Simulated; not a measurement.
# Relaxation around a Mo vacancy in Na₂MoO₄

A Mo vacancy in Na₂MoO₄, a crystal with space group Fd3̄m: charge state −1, in a supercell of 55 atoms whose total spin moment was set to 3 μB. The atoms were relaxed with PBEsol.

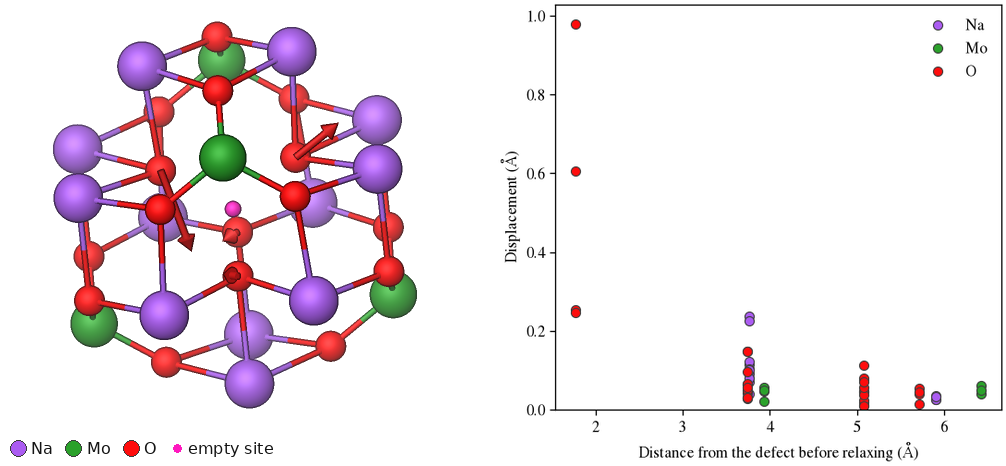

Left: the surroundings of the defect before relaxing, with arrows 2 times as long as the displacements. Right: how far each atom moves.

The nearest neighbours of the empty site are four O. Some of them move toward it and others away: O from 1.77 Å to 1.21–2.38 Å. The largest displacement is 0.98 Å; beyond 4.5 Å, half the shortest distance between a defect and its periodic image, no atom moves by more than 0.12 Å.

The run (relaxation of atoms, PBEsol, spin-polarised, Na16Mo7O32, 55 atoms, charge -1, k-mesh 1×1×1, cutoff 420 eV) took 5.1 min on 8 threads of Arm Neoverse V2, shared host.
